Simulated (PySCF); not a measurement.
# A diatomic session: HI

One job finds the state of HI, follows it along the bond with each method and fits the curves.

The runs use PySCF 2.14.0; H def2-TZVP, I def2-TZVP with ECP28, scalar-relativistic core potentials.

### 1 Input

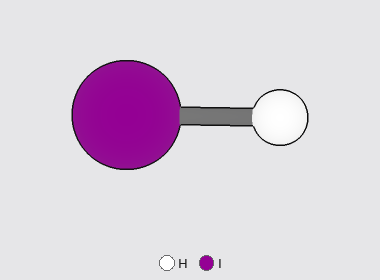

The two atoms at the starting distance (hydrogen white, iodine purple).

Settings of the job:

```yaml
atoms: H, I
charge: 0
basis: H def2-TZVP, I def2-TZVP with ECP28
Hamiltonian: scalar-relativistic core potentials
basis_functions: 56
electrons_treated: 26
masses_in_u: 1.0078, 126.9045
levels: PBE0, PBE, r²SCAN, M06-2X, revPBE, PW91, HF, MP2, SCS-MP2, CCSD, CCSD(T)
grid: 80 radial by 434 angular points
occupations: held fixed by the projection of orbital angular momentum
dissociation_limit: H + I, each in its ground configuration
starting_distance_in_angstrom: 1.630
values_of_2S_to_try: 0, 2
```

Run with:

```console
OMP_NUM_THREADS=1 python dia.py task.json out
```

The runs that follow: The PBE0 curve of the state that the search chose; Other states along the same grid; PBE; r²SCAN (meta-GGA); M06-2X; revPBE (GGA); PW91 (GGA); RHF; MP2 and coupled cluster.

Before running it: what results should come out? Wanted: for each run, Re; ωe; De; μ.

As calculated:

Lowest PBE0 solution found, without spin–orbit coupling: ¹Σ⁺ (singlet), closed shell. The other levels ran on it alone.

```csv
level,Re (Å),ωe (cm⁻¹),De (eV),μ (D)
RHF,1.597,2457,2.28,-0.56
RHF-MP2,1.596,2422,3.25,n/a
RHF-SCS-MP2,1.600,2398,3.26,n/a
RHF-CCSD,1.604,2362,3.24,n/a
RHF-CCSD(T),1.607,2338,3.29,n/a
PBE,1.624,2257,3.42,-0.47
revPBE,1.625,2251,3.33,-0.45
PW91,1.623,2259,3.44,-0.46
r²SCAN,1.611,2326,3.41,-0.52
PBE0,1.610,2345,3.36,-0.51
M06-2X,1.607,2363,3.10,-0.51
measured,1.60916,2309.014,n/a,n/a
```

De is counted to H + I in their ground configurations. A positive dipole means H(−)I(+).

Measured values: Huber and Herzberg, Constants of Diatomic Molecules, 1979.

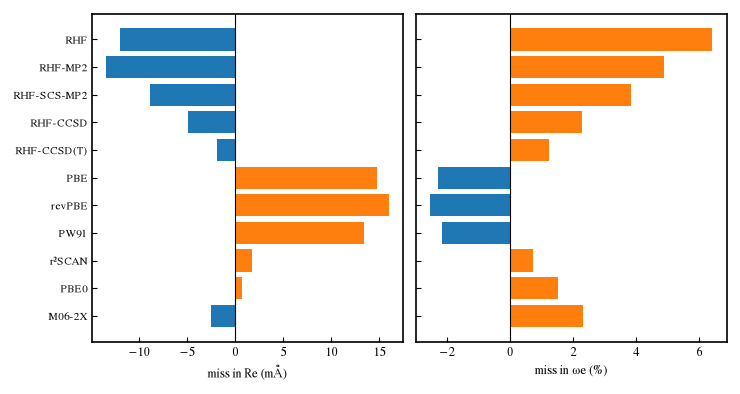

How far each level lies from the measured constants.

What this shows: Against the measured constants, the bond length is nearest at PBE0 (+1 mÅ) and farthest at revPBE (+16 mÅ); the wavenumber is nearest at r²SCAN (+0.7 %) and farthest at RHF (+6.4 %). Hartree–Fock makes the bond too short and too stiff against this reference, as it mostly does. PBE has the long and soft bond that GGAs tend to give. Among the levels with a De in the table, it runs from 2.28 eV (RHF) to 3.44 eV (PW91).

Correlated steps freeze 4 core orbitals. These are scalar-relativistic numbers at best; spin–orbit coupling would shift them, the dissociation energy most.

**Sources of the measured values.**

Huber and Herzberg, Constants of Diatomic Molecules, 1979 reports, for the gas: bond length Re 1.60916 Å; harmonic wavenumber ωe 2309.01 cm⁻¹.
